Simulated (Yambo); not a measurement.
# Excitons in the absorption of KI

KI in the cubic space group Fm3̄m, with a = 7.066 Å. Yambo solved the Bethe–Salpeter equation on PBE bands, whose empty ones were raised by 2.06 eV, with 4 filled and 6 empty bands (spin–orbit coupling is included, and each band holds one electron). The dashed curve leaves the interaction of electron and hole out. All lines were widened by a Gaussian of 0.48 eV.

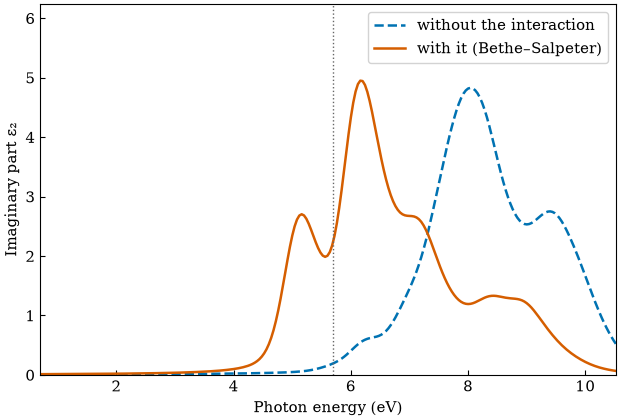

The dotted line marks the smallest vertical gap on the mesh, 5.70 eV. The run's lowest bright exciton lies at 5.10 eV, 0.60 eV below that gap: an electron and a hole bound to each other. The interaction adds strength to the first part of the spectrum. The tallest peak lies at 6.2 eV with the interaction and at 8.0 eV without.

On a mesh of 8 × 8 × 8 k-points a binding energy isn't settled, but the trend is clear. All energies rest on the gap that was put in, which can be off by over 1 eV. Only the bands nearest the gap take part, so both curves lack strength, most of all at high energy.

Values given without a source come from calculations.

Run time: 5.2 min on 2 MPI ranks × 2 threads of Arm Neoverse V1, shared host (Yambo, BSE, from stored screening, PBE, spin-orbit, KI, 2 atoms, k-mesh 8×8×8, cutoff 76 Ry, 6 empty bands). The earlier runs whose files it reads are not counted.
